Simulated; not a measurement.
# Thermal conductivity of ZnO

Zincite (ZnO) in the hexagonal space group P6₃mc, a = 3.187 Å and c = 5.152 Å. LDA force constants from the program, at the computed lattice constants; third-order terms from a 3 × 3 × 2 supercell, between atoms up to 3.9 Å apart, 17 × 17 × 9 phonon wavevectors.

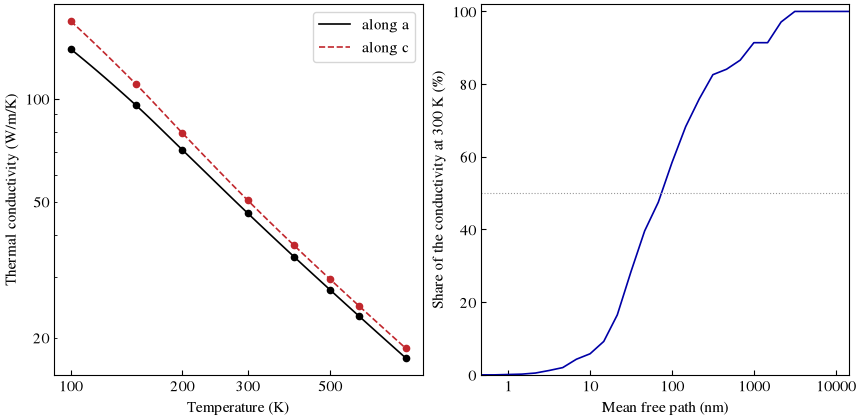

At 300 K the lattice conducts 46 W/m/K along a and 50 W/m/K along c. From 300 K up the conductivity along a falls as T to the power −0.99, close to the 1/T that scattering between three phonons gives. In the relaxation-time approximation half of the heat at 300 K is carried by phonons with mean free paths under 80 nm. A film or grain of 80 nm would therefore conduct clearly worse than the bulk. Steps at the longest paths come from the finite mesh of wavevectors. Three-phonon scattering and scattering by natural isotopes are included, solved beyond the relaxation-time approximation. Four-phonon processes, which would lower the values, aren't included, nor are surfaces and defects, which limit real samples at low temperature.

Cost of the run (finite-displacement phonons and thermal conductivity, LDA, ZnO, 4 atoms in the unit cell, k-mesh 9×9×6, cutoff 420 eV, supercell 3×3×2, third-order supercell 3×3×2, dense mesh 17×17×9): 31 min of wall time on 1 × NVIDIA GB200 (shared by up to 2 runs) with 18 threads of Arm Neoverse V2, shared host.
